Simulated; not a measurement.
# AgCl: why a crystal expands when it is heated

Chlorargyrite (AgCl) in the cubic space group Fm3̄m. Phonons at six volumes (LDA) give the vibrational free energy that is added to the static energy. Triangles mark the minima; the curves are shifted so that they don't overlap.

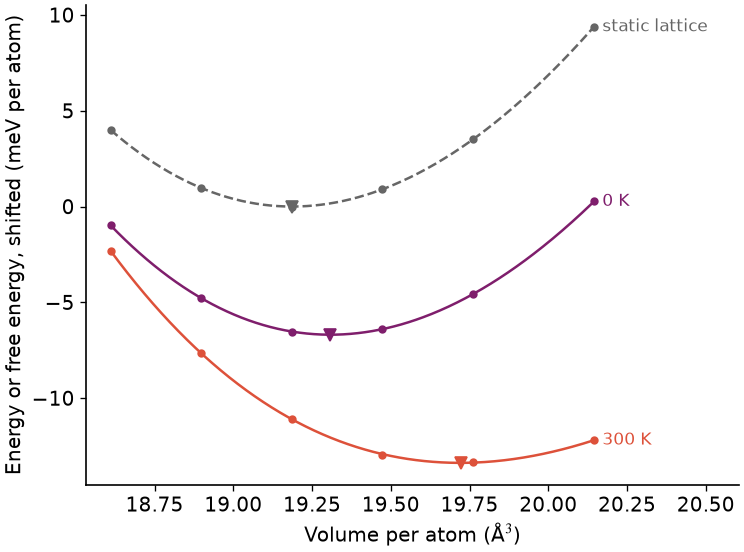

Zero-point vibrations alone move the best volume from 19.19 to 19.31 Å³ per atom, by 0.62 %. At 300 K the minimum lies at 19.72 Å³, 2.2 % above that at 0 K. Where phonons soften on expansion, a larger volume gains entropy, and with temperature that outweighs the elastic cost.

Unless a measurement is named, the values are calculated.

Measured cost: 70 s on 4 threads of Arm Neoverse V2, shared host (DFPT phonons, LDA, AgCl, 2 atoms, k-mesh 8×8×8, cutoff 420 eV, q-mesh 4×4×4).
